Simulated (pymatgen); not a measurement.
# Ca₂MnO₄ seen with X-rays and with neutrons

Ca₂MnO₄ in the tetragonal space group I4/mmm, with a = 3.751 Å and c = 11.902 Å (computed by DFT). Both patterns were computed from this one structure by kinematic theory, for X-rays of 0.4138 Å and neutrons of 2.52 Å (nuclear scattering alone). The axis d doesn’t depend on the wavelength, so lines of the same planes stand at the same place.

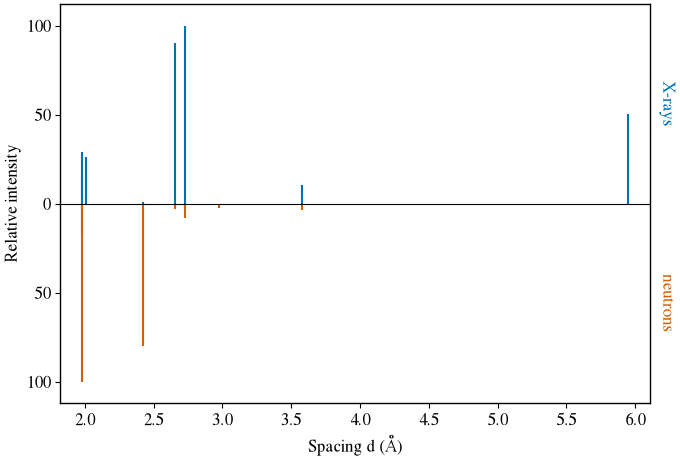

In the range that both cover, (103) (d = 2.725 Å) is the strongest line with X-rays and (114) (d = 1.980 Å) with neutrons. (114) goes from 15 % with X-rays to 100 % with neutrons. (103) goes from 100 % with X-rays to 8 % with neutrons. X-rays scatter from electrons, so Mn with 25 of them outweighs O with 8, and the atoms' scattering falls off towards small d. Neutrons scatter from nuclei, without such a fall-off, and with scattering lengths that have nothing to do with the number of electrons: −3.7 fm for Mn, 4.7 fm for Ca and 5.8 fm for O. The negative sign of Mn means a phase opposite to that of the other nuclei. The X-ray pattern was computed with B factors of 1.0 to 1.6 Å², the neutron pattern with the atoms at rest. Both patterns are scaled to their strongest line in the range shown; lines under about 0.5 % are missing. The run says nothing on whether this crystal structure is the stable one.

Wall times of the underlying runs (pymatgen, Ca2MnO4), all on 1 thread of Arm Neoverse V2, shared host:

| run | wall time |
| --- | --- |
| X-ray powder pattern | 1.3 s |
| neutron powder pattern | 1.5 s |
